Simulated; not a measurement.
# Zn2SeS: a closer look at a trial structure, part 2 of 3

This session takes a relaxed cell of Zn2SeS and sets out to see whether it has a gap, which orbitals make up the states near it and how charge is shared, tighten the relaxation, test it by its phonons and locate the band edges and the effective masses.

DFT PBE, scalar-relativistic, plane waves, PAW. Earlier steps stand in the parts before.

### Step 3. Tight relaxation for the response runs, on the response runs' mesh and smearing

input.yaml reads:

```yaml
crystal:
  lattice:
    - [3.9992146511, -2.965e-07, 0.0]
    - [-1.9996070688, 3.4634216313, 0.0]
    - [0.0, 0.0, 30.40672]
  atoms:
    - { symbol: Zn, position: [0.3333333333, 0.6666666667, 0.3251403543] }
    - { symbol: Zn, position: [0.6666666667, 0.3333333333, 0.2604516639] }
    - { symbol: Se, position: [0.6666666667, 0.3333333333, 0.3500672223] }
    - { symbol: S, position: [0.3333333333, 0.6666666667, 0.2423698267] }
  periodic: [true, true, false]
basis:
  ecutwfc: 420
kpoints:
  mp_grid: { grid: [12, 12, 1] }
hamiltonian:
  xc: pbe
scf:
  occupations: { method: fixed }
output:
  forces: true
  stress: true
  eigenvalues: true
  write_density: true
  write_potential: true
  elf: true
  volumetric_format: npy
relax:
  adjacent_minimum: "off"
  f_tol: 0.001
  max_steps: 60
  cell: { stress_2d_tol: 0.005 }
```

Started as:

```
$ dft run input.yaml --threads 1 --pin off --max-ram 2560MiB --backend cpu --events-out ev --progress --plain --runs-dir out
```

Output:

```text
Warning: RAYON_NUM_THREADS=1 ignored (pool sized by the plan → 1); use --threads N
Engine: dft, aarch64-unknown-linux-gnu
Pseudopotentials: kind: paw
Pseudopotential: Zn, paw, valence charge 12, recommended cutoff 420 eV (normal), Zn.paw
Pseudopotential: Se, paw, valence charge 16, recommended cutoff 420 eV (normal), Se.paw
Pseudopotential: S, paw, valence charge 6, recommended cutoff 420 eV (normal), S.paw
Functional definition: PBE
  parameter kappa = 0.804
  parameter beta = 0.06672455060314922
  exchange = pbe_x(kappa = kappa, mu = beta*pi^2/3)
  correlation = pbe_c(beta = beta)
Crystal: 4 atoms, lattice volume = 421.162 Å³
Basis set: ecut = 420 eV, 8297 PW (Γ), exchange–correlation on 54×54×432 points (8 copies of the dense FFT grid, shifted against one another)
Bands: 28, of which v1, the nominal top of the filled ones, is band 23 counted from 1 (22 counted from 0)
Symmetry: 6 space group operations
Space group: P3m1 (ITA 156), of the structure as read, at distance tolerance 7.5e-5 Å
k-points: 19 of 144 (time reversal used)
Non-local potential: Zn, projectors of the file, l = 0: 2, l = 1: 2, l = 2: 3, l = 3: 1
Non-local potential: Se, projectors of the file, l = 0: 2, l = 1: 2, l = 2: 3, l = 3: 1
Non-local potential: S, projectors of the file, l = 0: 2, l = 1: 2, l = 2: 2
PAW form: soft (Blöchl's): semilocal exchange-correlation on the pseudo side does not see the compensation charge
PAW one-centre angular grid: Zn, 590 points (default); XC on 64 Gauss nodes
PAW one-centre angular grid: Se, 590 points (default); XC on 64 Gauss nodes
PAW one-centre angular grid: S, 110 points (default); XC on 64 Gauss nodes
Initial density: superposition of atomic densities (neutral atoms: chi_scale 0, normalization atom), corrected by the library's trained network
Initial wavefunctions: pseudopotential atomic-orbital guess
Functional: x = pbe(κ = 0.804, μ = 0.2195149727645171), c = pbe(β = 0.06672455060314922)
SCF iter   1: F=—  HF=-13011.726259 eV  |F-HF|=—  |Δ(HF+E_count)|=         —  Δρ=7.33e-4  dr2=4.94e-3  ethr=1.77e-3  ⟨swp⟩=6.6  Hψ=2951  notcnv=0  defer=55
preconditioner: auto → Resta (q_TF=auto, 1.886 Å⁻¹)  ε∞=2.0  [insulator: Δε(μ)=1.724 eV  Ē_g=10.622 eV  n_scr=48 (ndim 8)  ℏωp=10.9 eV  f_vac=0.773  ε∞_Penn≈2.0  vacuum switching on, ρ_ref=8.2e-3 e/Å³]
SCF iter   2: F=—  HF=-13011.728140 eV  |F-HF|=—  |Δ(HF+E_count)|=   1.88e-3  Δρ=4.02e-4  dr2=9.14e-4  ethr=1.07e-5  ⟨swp⟩=4.6  Hψ=1547  notcnv=0  defer=57
SCF iter   3: F=—  HF=-13011.728457 eV  |F-HF|=—  |Δ(HF+E_count)|=   3.17e-4  Δρ=1.75e-4  dr2=3.75e-4  ethr=1.99e-6  ⟨swp⟩=2.9  Hψ=947  notcnv=0  defer=57
SCF iter   4: F=—  HF=-13011.728634 eV  |F-HF|=—  |Δ(HF+E_count)|=   1.76e-4  Δρ=8.20e-5  dr2=9.98e-5  ethr=8.16e-7  ⟨swp⟩=3.3  Hψ=961  notcnv=0  defer=57
SCF iter   5: F=—  HF=-13011.728671 eV  |F-HF|=—  |Δ(HF+E_count)|=   3.69e-5  Δρ=3.70e-5  dr2=5.03e-6  ethr=2.17e-7  ⟨swp⟩=2.5  Hψ=700  notcnv=0  defer=57
SCF iter   6: F=—  HF=-13011.728675 eV  |F-HF|=—  |Δ(HF+E_count)|=   4.33e-6  Δρ=1.83e-5  dr2=1.12e-6  ethr=1.09e-8  ⟨swp⟩=3.1  Hψ=1161  notcnv=0  defer=57
SCF iter   7: F=—  HF=-13011.728674 eV  |F-HF|=—  |Δ(HF+E_count)|=   3.75e-7  Δρ=7.40e-6  dr2=2.13e-7  ethr=2.43e-9  ⟨swp⟩=3.3  Hψ=1195  notcnv=0  defer=57
SCF iter   8: F=-13011.728675 eV  HF=-13011.728675 eV  |F-HF|=5.18e-8  |Δ(HF+E_count)|=   4.61e-8  Δρ=1.98e-6  dr2=1.26e-8  ethr=2.17e-10  ⟨swp⟩=34.6  Hψ=7459  notcnv=0
SCF 1 converged in 8 iterations: F = -13011.728675 eV  dr2 = 1.26e-8
relax step   1: F+E_penalty+E_count = -13011.72867459 eV  Δ(F+E_penalty+E_count) = +0.000e0 eV  max|allowed force component| = 1.422e-3 eV/Å  Δτ_max = 0.0000 Å  P = -0.010 N/m  Ω = 421.162 Å³  fix = [c, alpha, beta]  reactions: c -0.000 N/m  (8 SCF iters, dr2 threshold 1.00e-7 eV, accepted)
Crystal: 4 atoms, lattice volume = 421.125 Å³
Initial density: handed on by an earlier stage of this run
Initial wavefunctions: those handed on with the density
iter 1 solved again at ethr=3.25e-10 eV; its pass at ethr=3.10e-3 eV (dr2=1.50e-7 eV) is discarded
SCF iter   1: F=—  HF=-13011.728701 eV  |F-HF|=—  |Δ(HF+E_count)|=         —  Δρ=3.67e-6  dr2=1.25e-7  ethr=3.25e-10  ⟨swp⟩=3.0  Hψ=2455  notcnv=0
preconditioner: auto → Resta (q_TF=auto, 1.886 Å⁻¹)  ε∞=2.1  [insulator: Δε(μ)=1.753 eV  Ē_g=10.527 eV  n_scr=48 (ndim 8)  ℏωp=10.9 eV  f_vac=0.773  ε∞_Penn≈2.1  vacuum switching on, ρ_ref=8.0e-3 e/Å³]
SCF iter   2: F=—  HF=-13011.728678 eV  |F-HF|=—  |Δ(HF+E_count)|=   2.28e-5  Δρ=2.10e-6  dr2=4.99e-8  ethr=2.71e-10  ⟨swp⟩=2.1  Hψ=857  notcnv=0
SCF iter   3: F=—  HF=-13011.728678 eV  |F-HF|=—  |Δ(HF+E_count)|=   1.66e-9  Δρ=1.18e-6  dr2=7.52e-9  ethr=1.09e-10  ⟨swp⟩=3.2  Hψ=859  notcnv=0
SCF iter   4: F=—  HF=-13011.728678 eV  |F-HF|=—  |Δ(HF+E_count)|=   8.03e-9  Δρ=4.64e-7  dr2=6.94e-10  ethr=1.64e-11  ⟨swp⟩=2.7  Hψ=846  notcnv=0
iter 5 did not close the SCF: its close was put off until two iterations running show no level that it waits for move by more than its bar (scf_convergence_deferred on its scf_iter line)
SCF iter   5: F=-13011.728678 eV  HF=-13011.728678 eV  |F-HF|=7.09e-11  |Δ(HF+E_count)|=   1.96e-9  Δρ=1.26e-7  dr2=5.34e-11  ethr=1.00e-12  ⟨swp⟩=14.1  Hψ=4720  notcnv=0
iter 6 did not close the SCF: its close was put off until two iterations running show no level that it waits for move by more than its bar (scf_convergence_deferred on its scf_iter line)
SCF iter   6: F=-13011.728678 eV  HF=-13011.728678 eV  |F-HF|=1.26e-10  |Δ(HF+E_count)|=  1.64e-11  Δρ=5.65e-8  dr2=1.23e-11  ethr=1.00e-12  ⟨swp⟩=6.7  Hψ=3236  notcnv=0
SCF iter   7: F=-13011.728678 eV  HF=-13011.728678 eV  |F-HF|=4.00e-11  |Δ(HF+E_count)|=  1.11e-10  Δρ=1.37e-8  dr2=1.22e-12  ethr=1.00e-12  ⟨swp⟩=5.9  Hψ=2815  notcnv=0
SCF 2 converged in 7 iterations: F = -13011.728678 eV  dr2 = 1.22e-12
relax step   2: F+E_penalty+E_count = -13011.72867813 eV  Δ(F+E_penalty+E_count) = -3.538e-6 eV  max|allowed force component| = 5.829e-4 eV/Å  Δτ_max = 0.0001 Å  P = -0.005 N/m  Ω = 421.125 Å³  energy of the carried Pulay correction = +2.887e-6 eV  fix = [c, alpha, beta]  reactions: c -0.000 N/m  (7 SCF iters, dr2 threshold 1.52e-10 eV, accepted)
Initial wavefunctions: pseudopotential atomic-orbital guess (no wavefunctions were taken with the density)
iter 1 solved again at ethr=8.25e-7 eV; its pass at ethr=3.10e-3 eV (dr2=3.79e-4 eV) is discarded
SCF iter   1: F=—  HF=-13011.728645 eV  |F-HF|=—  |Δ(HF+E_count)|=         —  Δρ=1.97e-6  dr2=1.86e-8  ethr=8.25e-7  ⟨swp⟩=4.9  Hψ=4800  notcnv=0  defer=57
eigensolver tolerance schedule: the retry pair's looser diagonalisation over-reported the residual by 20406.92 of it (diagonalisation noise at an unbounded share of the residual, at the tolerance the schedule requests for it); recorded, not acted on — ethr = c·dr2/N_el stays at c = 1.0e-1
preconditioner: auto → Resta (q_TF=auto, 1.886 Å⁻¹)  ε∞=2.0  [insulator: Δε(μ)=1.753 eV  Ē_g=10.634 eV  n_scr=48 (ndim 8)  ℏωp=10.9 eV  f_vac=0.773  ε∞_Penn≈2.0  vacuum switching on, ρ_ref=8.2e-3 e/Å³]
SCF iter   2: F=—  HF=-13011.728674 eV  |F-HF|=—  |Δ(HF+E_count)|=   2.93e-5  Δρ=2.04e-6  dr2=2.21e-8  ethr=4.04e-11  ⟨swp⟩=6.2  Hψ=2279  notcnv=0  defer=57
SCF iter   3: F=—  HF=-13011.728674 eV  |F-HF|=—  |Δ(HF+E_count)|=   6.98e-9  Δρ=7.46e-7  dr2=3.05e-9  ethr=4.04e-11  ⟨swp⟩=2.0  Hψ=817  notcnv=0  defer=57
SCF iter   4: F=—  HF=-13011.728674 eV  |F-HF|=—  |Δ(HF+E_count)|=  4.95e-10  Δρ=5.33e-7  dr2=1.51e-9  ethr=6.63e-12  ⟨swp⟩=2.3  Hψ=751  notcnv=0  defer=57
SCF iter   5: F=—  HF=-13011.728674 eV  |F-HF|=—  |Δ(HF+E_count)|=  2.36e-10  Δρ=3.54e-7  dr2=5.75e-10  ethr=3.27e-12  ⟨swp⟩=2.1  Hψ=907  notcnv=0  defer=57
SCF iter   6: F=—  HF=-13011.728674 eV  |F-HF|=—  |Δ(HF+E_count)|=  1.15e-10  Δρ=2.07e-7  dr2=2.35e-10  ethr=1.25e-12  ⟨swp⟩=2.5  Hψ=815  notcnv=0  defer=57
SCF iter   7: F=—  HF=-13011.728674 eV  |F-HF|=—  |Δ(HF+E_count)|=  1.27e-11  Δρ=1.48e-7  dr2=1.09e-10  ethr=5.11e-13 (applied; sched 1.00e-12)  ⟨swp⟩=1.4  Hψ=584  notcnv=0  defer=57
SCF iter   8: F=—  HF=-13011.728674 eV  |F-HF|=—  |Δ(HF+E_count)|=  3.46e-11  Δρ=6.29e-8  dr2=1.79e-11  ethr=2.36e-13 (applied; sched 1.00e-12)  ⟨swp⟩=2.8  Hψ=1015  notcnv=0  defer=57
SCF iter   9: F=—  HF=-13011.728674 eV  |F-HF|=—  |Δ(HF+E_count)|=  1.82e-11  Δρ=1.30e-8  dr2=1.06e-12  ethr=3.89e-14 (applied; sched 1.00e-12)  ⟨swp⟩=2.7  Hψ=1062  notcnv=0  defer=57
SCF iter  10: F=-13011.728674 eV  HF=-13011.728674 eV  |F-HF|=1.82e-12  |Δ(HF+E_count)|=  1.82e-11  Δρ=2.91e-9  dr2=2.19e-14  ethr=1.00e-12  ⟨swp⟩=27.2  Hψ=5237  notcnv=0
SCF 3 converged in 10 iterations: F = -13011.728674 eV  dr2 = 2.19e-14
relax step   3: F+E_penalty+E_count = -13011.72867394 eV  Δ(F+E_penalty+E_count) = +4.187e-6 eV  max|allowed force component| = 5.847e-4 eV/Å  Δτ_max = 0.0000 Å  P = -0.005 N/m  Ω = 421.125 Å³  fix = [c, alpha, beta]  reactions: c -0.000 N/m  stress off target by 4.57e-3 N/m on what of the cell is left free  SCF on the basis re-selected at this cell (its energy is not comparable with the rows above)  (10 SCF iters)
basis re-selected at this cell: Δ(F+E_penalty+E_count) = +4.187e-6 eV, ΔP = +0.000 N/m vs the last step (what re-selecting the basis moved, of the pressure what is left beyond the Pulay correction that the steps carried, after the strain that the cell walked since its last selection, with what the two solves' SCF thresholds leave and, on support functions, any second-order correction that the steps lacked; it is no measure of the basis error at this ecutwfc). This SCF's stress stands 4.57e-3 N/m from its target on what of the cell is left free (relax.cell.stress_2d_tol is 5.00e-3 N/m) and its largest allowed force component is 5.85e-4 eV/Å (relax.f_tol is 1.00e-3 eV/Å): within both
WARN: The output density's exchange-correlation potential varies sharply where the density is thin. Do not read a vacuum level from v_tot or v_xc, or from such a field of the output density. On a cell that repeats whose density bears no net charge and no dipole along the vacuum's axis use v_es (v_loc + v_h of the components); under efield.dipole_correction with no amplitude use v_es + v_field, which holds any external_charges[].barrier, or the levels of the report's work_function block, which leave it out; under a non-zero efield.amplitude the vacuum is tilted and has no level; on a cell that repeats and bears such a dipole with no correction it is tilted too, and efield.dipole_correction with no amplitude gives each side of its ramp a level where efield: is served; in a cell that repeats whose density bears a net charge (total_charge, or a fill off its count) it is curved and has none; of a slab under crystal.periodic whose density bears no net charge use v_es, which has a level on each side, short of where the two are joined; of another it falls or rises all the way out and has none; of a slab beside external_charges read slab_vacuum_level instead, which it has where they leave it neutral. The grid or the basis barely resolves most such structure, and the values can differ between equally converged runs; as a rule a tighter scf.convergence.dr2_threshold does not remove it. Where the density itself ripples (under the LDA too) a higher basis.ecutwfc lessens it. The files hold the spikes' plane waves up to the density's cutoff. Files: v_tot_of_output_density and the like, and their columns of v_z.tsv (output.write_potential); v_xc_of_output_density and the like, and their columns of v_comp_z.tsv (output.write_potential_components). Measured: with its Gaussian average of σ = 0.25 Å subtracted twice, the exchange-correlation potential is over 0.1 eV at 2 of the grid points where the equally averaged density (valence and model cores) is under 1e-3 e/Å³, and 0.201 eV at the most among them, at an averaged density of 1.5e-9 e/Å³. The input density's (outcome.potential() and, of a run that writes arrays, v_tot and v_xc) is over 0.1 eV, so measured, at 3 points of its own thin density, 0.141 eV at the most. See output.write_potential in the manual, Limitations
SCF converged after 10 iterations
Free energy (F): -13011.728674 eV
Harris-Foulkes:  -13011.728674 eV  (|F-HF|=1.82e-12)
Internal energy: -13011.728674 eV  (E = F + TS)
E sigma→0 (E₀):  -13011.728674 eV
Fermi energy:    -5.858944 eV
--- Per-component energies (eV) ---
  E_band       = -936.217667
  E_kinetic    = 486.223218
  E_local      = -89507.829628  (includes V_loc(G=0)·N_el)
  E_nonlocal   = 662.458647
  E_hartree    = 44146.818282
  E_xc         = -474.600179
  E_vxc        = -288.040623  (∫ρ·V_xc dr)
  E_paw        = -6169.066949  (= ΣΔE_a)
  E_vpaw       = -582.664561  (= ΣTr[D̂ρ^β])
  E_aug_tail   = -0.001279  (compensation charges beyond the density's cutoff)
  E_ewald      = 37844.269215
  E_smearing   = -0.000000  (= −TS)
  E_closure    = -0.000000  (closes the sum)
  Σ components = -13011.728674   (vs F -13011.728674, Δ=0.00e0)
--- Forces (eV/Å), atoms counted from 1 ---
  atom   1  Zn     0.00000000    -0.00000000     0.00058449
  atom   2  Zn    -0.00000000     0.00000000    -0.00036478
  atom   3  Se    -0.00000000     0.00000000    -0.00017044
  atom   4  S      0.00000000    -0.00000000    -0.00004995
  max |Σ_I F_I| component: 6.82e-7 eV/Å
--- 2D stress c σ (N/m, compression-positive) ---
       -0.004573      -0.000000       0.000000
       -0.000000      -0.004573      -0.000000
        0.000000      -0.000000      -0.000000
  P = ½ c Tr σ = -0.0046 N/m
--- Band table (eV; the first three rows and the last of 19) ---
  k-point 0: bands = ["-52.3556", "-52.3556", "-52.3418", "-52.3418", "-52.3398", "-18.7860", "-18.1669", "-12.5530", "-12.5530", "-12.2906", "-12.2906", "-12.1421", "-12.0893", "-12.0893", "-11.8933", "-11.7849", "-11.7849", "-10.0498", "-6.9082", "-6.9082", "-6.5177", "-5.8589", "-5.8589", "-4.1059", "-3.4339", "-0.5492 (-0.5521°)", "-0.4376", "0.1204"]
  k-point 1: bands = ["-52.3556", "-52.3556", "-52.3418", "-52.3418", "-52.3398", "-18.7462", "-18.1403", "-12.5535", "-12.5386", "-12.2955", "-12.2800", "-12.1601", "-12.0914", "-12.0635", "-11.8890", "-11.8029", "-11.7853", "-9.9869", "-7.3790", "-7.0088", "-6.4541", "-6.3089", "-5.9456", "-3.7273", "-2.9951", "-0.5750 (-0.5762°)", "-0.3553", "-0.0854"]
  k-point 2: bands = ["-52.3556", "-52.3556", "-52.3418", "-52.3418", "-52.3398", "-18.6330", "-18.0670", "-12.5494", "-12.4979", "-12.3065", "-12.2518", "-12.1774", "-12.0953", "-12.0309", "-11.8733", "-11.8415", "-11.7866", "-9.8309", "-8.2495", "-7.2680", "-7.1332", "-6.4272", "-6.1660", "-3.0584", "-2.3086", "-0.8518 (-0.8519°)", "-0.2383", "-0.0596"]
  k-point 18: bands = ["-52.3555", "-52.3555", "-52.3418", "-52.3418", "-52.3396", "-17.9435", "-17.7559", "-12.3161", "-12.2851", "-12.2421", "-12.1977", "-12.1160", "-12.0714", "-11.9496", "-11.8624", "-11.8455", "-11.6523", "-10.3724", "-10.1888", "-9.6145", "-8.1162", "-7.4335", "-7.0560", "-1.2650", "-1.0962", "-0.6828", "0.1400", "1.3115"]
  ° read free of the cell's end (the report's vacuum.weakly_bound_levels)
--- Relaxed structure (2 steps of the walk, 2 accepted, 1 SCFs on fresh bases) ---
  F+E_penalty+E_count = -13011.72867394 eV   max|allowed force component| = 5.847e-4 eV/Å   (the final SCF, on the basis selected at the relaxed cell)
  cell:  # Å, volume = 421.1248 Å³
    - [3.999036161338207, -2.964714490239128e-7, 1.4524793940035305e-86]
    - [-1.999517823917297, 3.463267054607217, -1.2786012268252412e-86]
    - [1.1043451440959424e-85, -4.849396844677852e-86, 30.40672]
  atoms:
    - { symbol: Zn, position: [0.3333333333333332, 0.6666666666666666, 0.3251409690655317] }
    - { symbol: Zn, position: [0.6666666666666667, 0.3333333333333333, 0.260453842384134] }
    - { symbol: Se, position: [0.6666666666666667, 0.3333333333333333, 0.3500644162324706] }
    - { symbol: S, position: [0.3333333333333332, 0.6666666666666666, 0.2423698395178637] }
```

It took 1.8 min on 1 thread of Arm Neoverse V1, shared host; peak memory 0.61 GiB.

Relaxation path:

```csv
step,energy from step 1 (eV/cell),largest force component (eV/Å),area (Å²)
1,0.0000,0.0014,13.851
2,0.0000,0.0006,13.850
3,0.0000,0.0006,13.850
```

Step 1 is the start. The plane-wave basis is chosen anew at step 3, where the geometry repeats and the energy can jump.

```csv
,before,after
a (Å),3.999,3.999
b (Å),3.999,3.999
γ (°),120.0,120.0
area (Å²/atom),3.46,3.46
thickness between outermost nuclei (Å),3.27,3.27
shortest distance (Å),2.374,2.373
layer group,p3m1 (No. 69),p3m1 (No. 69)
```

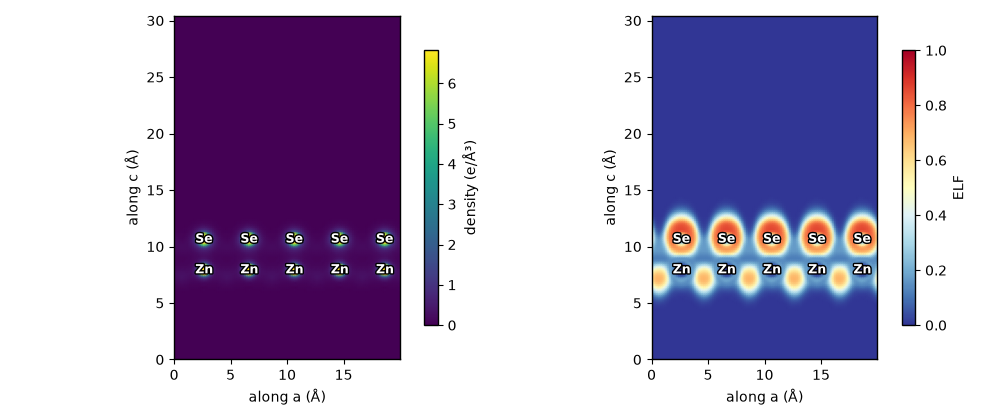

Density (left) and ELF (right) in a lattice plane of the grid's cell (edges 4.00 and 30.41 Å, at 0.333 of the third edge), which holds Zn and Se. Only atoms in the plane are labelled; the density scale stops at 6.82 e/Å³. Both are smooth fields of the valence electrons: close to the nuclei they are not physical.

Outside the cores ELF peaks at 0.91 beside S, off the lines to its neighbours, 0.8 Å from S; 0.86 beside Se, off the lines to its neighbours, 0.9 Å from Se; 0.83 in the shell around S, 0.8 Å from S.

(Continued in part 3 of 3.)
